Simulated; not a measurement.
# SO (triplet): one molecule under many settings

Aim: run SO (triplet) under a spread of inputs, and see what each costs and gives.

Method: the settings change from run to run; program: unnamed code, Gaussian basis.

### 1 The relaxed structure

An earlier PBE0-D4 in a triple-zeta def2 set relaxation fixed the geometry.

SMILES `O=S`, 2 atoms, charge 0, spin multiplicity 3.

Atoms are counted from 1 here; the program's logs count them from 0.

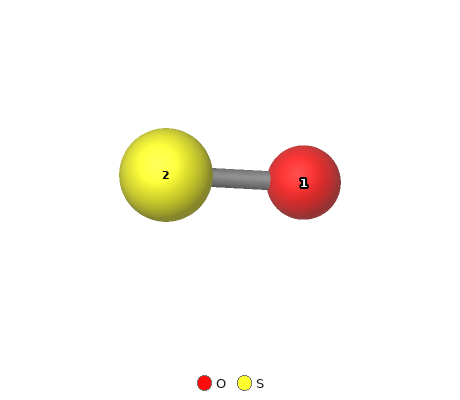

The structure; oxygen red, sulfur yellow; atoms are numbered from 1 in the order of the file.

Geometry (Å):

```xyz
2
OS
O     0.0000    0.0000    0.0008
S     0.0000    0.0000    1.4803
```

### 2 r2SCAN0/6-31G

This run has atoms shaken by 0.03 Å, a grid of angular degree 11, D3(BJ) dispersion.

in.yaml

```yaml
crystal:
  periodic: [false, false, false]
  atoms:
    - {symbol: O, position_ang: [-0.059051, 0.004944, 0.009537]}
    - {symbol: S, position_ang: [-0.017648, 0.020369, 1.499347]}
basis:
  gaussian: {orbitals: 6-31G, final_grid: {core_spheres: 5, valence_spheres: 4, degree: 11}}
magnetization: {spin_polarized: true, initial_magnetization: 2}
hamiltonian: {xc: {name: r2SCAN0}, dispersion: d3bj}
```

Run with:

```sh
$ dft run in.yaml --threads 2 --pin off --events-out ev --progress --plain --max-ram 32768MiB --backend cpu
```

The log of the run:

```text
Warning: the engine holds no damping parameters fitted to this dispersion correction and functional, so the run takes those fitted to r2scan0 beside the three-body term, which d3bj leaves out (hamiltonian.dispersion, under Limitations)
Functional definition: r2SCAN0
  name "r2SCAN0"
  cite "Bursch, Neugebauer, Ehlert & Grimme, J. Chem. Phys. 156, 134105 (2022) doi:10.1063/5.0086040"
  cite "Furness, Kaplan, Ning, Perdew & Sun, J. Phys. Chem. Lett. 11, 8208 (2020) doi:10.1021/acs.jpclett.0c02405"
  cite "Furness, Kaplan, Ning, Perdew & Sun, J. Phys. Chem. Lett. 11, 9248 (2020) doi:10.1021/acs.jpclett.0c03077"
  parent r2scan
  parameter a = 0.25
  parameter k0 = 0.174
  parameter k1 = 0.065
  parameter a1 = 4.9479
  exchange = (1 - a)*r2scan_x(k0 = k0, k1 = k1, a1 = a1) + a*exact_x
  correlation = r2scan_c
218 factors; integrals over basis functions are off by at most 1.7e-4 eV
mean field evaluation 1: about -12872.7283 eV, gradient 2.7e1 eV
mean field evaluation 2: about -12861.7003 eV, gradient 5.6e1 eV
mean field evaluation 4: about -12875.7103 eV, gradient 1.4e0 eV
mean field evaluation 8: about -12875.7661 eV, gradient 1.7e-2 eV
mean field evaluation 16: about -12875.7661 eV, gradient 8.6e-5 eV
mean field -12875.76614089 eV, -473.1756781701 hartree, gradient 8.6e-5 eV, S^2 2.008348; 0 other end points of the search recorded, 0 dependent functions left out
reference -12875.76614510 eV, -473.1756783248 hartree; 13, 11 occupied and 9, 11 virtual orbitals, 218 factors
Total energy: -12875.77064246 eV, -473.1758435995 hartree
```

Run time: 0.41 s. Hardware: 2 threads of AMD EPYC 7R13, shared host.

⟨S²⟩ 2.008.

### 3 B3LYP5/cc-pVTZ-DK

Options: atoms shaken by 0.15 Å.

in.yaml

```yaml
crystal:
  periodic: [false, false, false]
  atoms:
    - {symbol: O, position_ang: [0.094195, 0.060386, -0.093399]}
    - {symbol: S, position_ang: [-0.114081, -0.129683, 1.549795]}
basis:
  gaussian: {orbitals: cc-pVTZ-DK}
magnetization: {spin_polarized: true, initial_magnetization: 2}
hamiltonian: {xc: {name: B3LYP5}}
output: {forces: true}
```

The command is unchanged.

The log of the run:

```text
Functional definition: B3LYP5
  name "B3LYP5"
  cite "Stephens, Devlin, Chabalowski & Frisch, J. Phys. Chem. 98, 11623 (1994) doi:10.1021/j100096a001"
  cite "Becke, Phys. Rev. A 38, 3098 (1988) doi:10.1103/PhysRevA.38.3098"
  cite "Lee, Yang & Parr, Phys. Rev. B 37, 785 (1988) doi:10.1103/PhysRevB.37.785"
  cite "Vosko, Wilk & Nusair, Can. J. Phys. 58, 1200 (1980) doi:10.1139/p80-159"
  parameter a0 = 0.2
  parameter ax = 0.72
  parameter ac = 0.81
  exchange = (1 - a0 - ax)*slater_x + ax*b88_x + a0*exact_x
  correlation = (1 - ac)*vwn5_c + ac*lyp_c
453 factors; their error is unknown
mean field evaluation 1: about -12905.2687 eV, gradient 3.8e1 eV
mean field evaluation 2: about -12858.2370 eV, gradient 1.0e2 eV
mean field evaluation 4: about -12910.5606 eV, gradient 5.2e0 eV
mean field evaluation 8: about -12910.6941 eV, gradient 7.1e-2 eV
mean field evaluation 16: about -12910.6941 eV, gradient 3.1e-5 eV
mean field -12910.69409574 eV, -474.4592568356 hartree, gradient 3.1e-5 eV, S^2 2.010805; 0 other end points of the search recorded, 0 dependent functions left out
the calculation of the forces begins
reference -12910.69424572 eV, -474.4592623475 hartree; 13, 11 occupied and 51, 53 virtual orbitals, 453 factors
Total energy: -12910.69424572 eV, -474.4592623475 hartree
Relativity: scalar
Atom 0 at     0.094195     0.060386    -0.093399 Å, force    -0.662551    -0.604632     5.227197 eV/Å
Atom 1 at    -0.114081    -0.129683     1.549795 Å, force     0.662551     0.604632    -5.227197 eV/Å
Dipole moment:    -0.046153    -0.042119     0.364128 e Å
```

Run time: 0.81 s. Hardware: 2 threads of AMD EPYC 7R13, shared host.

Largest force 5.304 eV/Å, dipole 1.77 D, ⟨S²⟩ 2.011.

### 4 r2SCAN50/def2-mTZVPP

This run has restricted open-shell orbitals, a point charge of 2.00 e beside it.

in.yaml

```yaml
crystal:
  periodic: [false, false, false]
  atoms:
    - {symbol: O, position_ang: [0.000000, -0.000000, 0.000774]}
    - {symbol: S, position_ang: [-0.000000, 0.000000, 1.480313]}
basis:
  gaussian: {orbitals: def2-mTZVPP, point_charges: [{charge: 2.00, position_ang: [3.793, -0.876, -0.882]}]}
magnetization: {spin_polarized: false, initial_magnetization: 2}
hamiltonian: {xc: {name: r2SCAN50}}
```

Same command.

The log of the run:

```text
Functional definition: r2SCAN50
  name "r2SCAN50"
  cite "Bursch, Neugebauer, Ehlert & Grimme, J. Chem. Phys. 156, 134105 (2022) doi:10.1063/5.0086040"
  cite "Furness, Kaplan, Ning, Perdew & Sun, J. Phys. Chem. Lett. 11, 8208 (2020) doi:10.1021/acs.jpclett.0c02405"
  cite "Furness, Kaplan, Ning, Perdew & Sun, J. Phys. Chem. Lett. 11, 9248 (2020) doi:10.1021/acs.jpclett.0c03077"
  parent r2scan
  parameter a = 0.5
  parameter k0 = 0.174
  parameter k1 = 0.065
  parameter a1 = 4.9479
  exchange = (1 - a)*r2scan_x(k0 = k0, k1 = k1, a1 = a1) + a*exact_x
  correlation = r2scan_c
459 factors; their error is unknown
mean field evaluation 1: about -12875.6026 eV, gradient 4.1e1 eV
mean field evaluation 2: about -12861.4067 eV, gradient 8.2e1 eV
mean field evaluation 4: about -12879.0725 eV, gradient 1.2e0 eV
mean field evaluation 8: about -12879.0762 eV, gradient 2.5e-2 eV
mean field evaluation 16: about -12879.2246 eV, gradient 1.9e-4 eV
mean field -12879.22459584 eV, -473.3027740450 hartree, gradient 3.0e-5 eV, S^2 2.000000; 0 other end points of the search recorded, 0 dependent functions left out
reference -12879.22459985 eV, -473.3027741924 hartree; 13, 11 occupied and 38, 40 virtual orbitals, 459 factors
Total energy: -12879.22459985 eV, -473.3027741924 hartree
```

Wall time 0.95 s (2 threads of AMD EPYC 7R13, shared host).

### 5 wPBEh/x2c-TZVPPall

in.yaml

```yaml
crystal:
  periodic: [false, false, false]
  atoms:
    - {symbol: O, position_ang: [0.000000, -0.000000, 0.000774]}
    - {symbol: S, position_ang: [-0.000000, 0.000000, 1.480313]}
basis:
  gaussian: {orbitals: x2c-TZVPPall}
magnetization: {spin_polarized: true, initial_magnetization: 2}
hamiltonian: {xc: {name: wPBEh}}
output: {forces: true}
```

Launched as before.

The log of the run:

```text
Functional definition: wPBEh
  name "wPBEh"
  cite "Heyd, Scuseria & Ernzerhof, J. Chem. Phys. 118, 8207 (2003) doi:10.1063/1.1564060"
  cite "Krukau, Vydrov, Izmaylov & Scuseria, J. Chem. Phys. 125, 224106 (2006) doi:10.1063/1.2404663"
  cite "Heyd & Scuseria, J. Chem. Phys. 120, 7274 (2004) doi:10.1063/1.1668634"
  cite "Ernzerhof & Perdew, J. Chem. Phys. 109, 3313 (1998) doi:10.1063/1.476928"
  cite "Perdew, Burke & Ernzerhof, Phys. Rev. Lett. 77, 3865 (1996) doi:10.1103/PhysRevLett.77.3865"
  parent pbe
  parameter a = 0.25
  parameter omega = 0.11/bohr
  exchange = wpbe_x - a*pbe_x_sr(omega) + a*exact_x_sr(omega)
  correlation = pbe_c
458 factors; their error is unknown
27 factors; integrals over basis functions are off by at most 1.6e-5 eV
mean field evaluation 1: about -12903.9301 eV, gradient 3.4e1 eV
mean field evaluation 2: about -12876.6118 eV, gradient 8.6e1 eV
mean field evaluation 4: about -12908.0024 eV, gradient 2.2e0 eV
mean field evaluation 8: about -12908.0517 eV, gradient 9.2e-2 eV
mean field evaluation 16: about -12908.0517 eV, gradient 6.4e-6 eV
mean field -12908.05174873 eV, -474.3621523741 hartree, gradient 6.4e-6 eV, S^2 2.010758; 0 other end points of the search recorded, 0 dependent functions left out
the calculation of the forces begins
reference -12908.05177120 eV, -474.3621531997 hartree; 13, 11 occupied and 60, 62 virtual orbitals, 458 factors
Total energy: -12908.05177120 eV, -474.3621531997 hartree
Relativity: scalar
Atom 0 at     0.000000    -0.000000     0.000774 Å, force    -0.000000    -0.000000    -0.050536 eV/Å
Atom 1 at    -0.000000     0.000000     1.480313 Å, force     0.000000     0.000000     0.050536 eV/Å
Dipole moment:    -0.000000     0.000000     0.332223 e Å
```

It took 1.3 s on 2 threads of AMD EPYC 7R13, shared host.

Largest force 0.051 eV/Å, dipole 1.60 D, ⟨S²⟩ 2.011.

### 6 revPBE/pcseg-2

Changes to in.yaml since step 5:

```diff
@@ -6,5 +6,4 @@
 basis:
-  gaussian: {orbitals: x2c-TZVPPall}
+  gaussian: {orbitals: pcseg-2}
 magnetization: {spin_polarized: true, initial_magnetization: 2}
-hamiltonian: {xc: {name: wPBEh}}
-output: {forces: true}
+hamiltonian: {xc: {name: revPBE}}
```

Same command.

The log of the run:

```text
Functional definition: revPBE
  name "revPBE"
  cite "Zhang & Yang, Phys. Rev. Lett. 80, 890 (1998) doi:10.1103/PhysRevLett.80.890"
  cite "Perdew, Burke & Ernzerhof, Phys. Rev. Lett. 77, 3865 (1996) doi:10.1103/PhysRevLett.77.3865"
  parameter kappa = 1.245
  parameter beta = 0.06672455060314922
  exchange = pbe_x(kappa = kappa, mu = beta*pi^2/3)
  correlation = pbe_c(beta = beta)
404 factors; their error is unknown
mean field evaluation 1: about -12874.2020 eV, gradient 4.0e1 eV
mean field evaluation 2: about -12819.7316 eV, gradient 1.1e2 eV
mean field evaluation 4: about -12879.8237 eV, gradient 5.1e0 eV
mean field evaluation 8: about -12879.9301 eV, gradient 6.1e-2 eV
mean field evaluation 16: about -12879.9301 eV, gradient 1.1e-5 eV
mean field -12879.93011823 eV, -473.3287015149 hartree, gradient 1.1e-5 eV, S^2 2.004570; 0 other end points of the search recorded, 0 dependent functions left out
reference -12879.93014788 eV, -473.3287026045 hartree; 13, 11 occupied and 51, 53 virtual orbitals, 404 factors
Total energy: -12879.93014788 eV, -473.3287026045 hartree
```

Wall time 0.66 s (2 threads of AMD EPYC 7R13, shared host).

⟨S²⟩ 2.005.

(Part 1 of 2 ends here.)
